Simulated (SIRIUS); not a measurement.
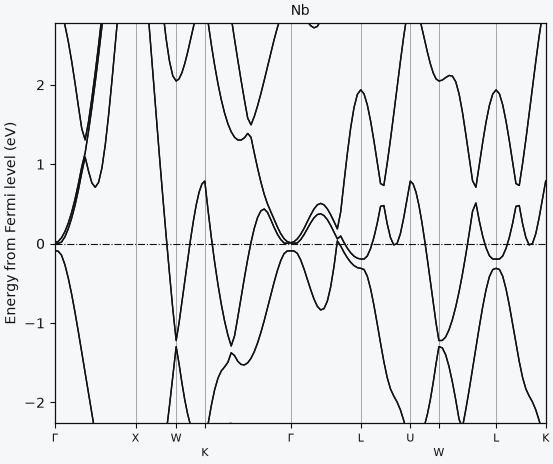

Band structure. Energies are counted from the Fermi level. The path runs straight from each named point to the next.

### What lattice type does the k path imply?

A face-centred cubic lattice: the path Γ–X–W–K–Γ–L–U–W–L–K runs through the special points of its Brillouin zone.

The material is fcc Nb, space group Fm-3m, 1 atom in the primitive cell, cell squeezed; cubic a = 4.054 Å.

Level of theory: PW91, all-electron FP-LAPW, spin-orbit coupling, no magnetisation, 11×11×11 k mesh, Gaussian smearing of 0.1 eV; code SIRIUS 7.12.0.

### Is there a gap at the Fermi level?

A metal: bands cross the Fermi level along this path.

Few first-variational states were used for spin-orbit coupling, so levels can be off by a tenth of an eV or more. This isn't the form of Nb at room conditions, which is bcc. Bands are joined in order of energy, so crossings between the computed points show as kinks or gaps.

Timing: the PW91 band structure with spin-orbit coupling behind this took 39 s on one thread of Arm Neoverse V2. The host was shared, so the time is rough.
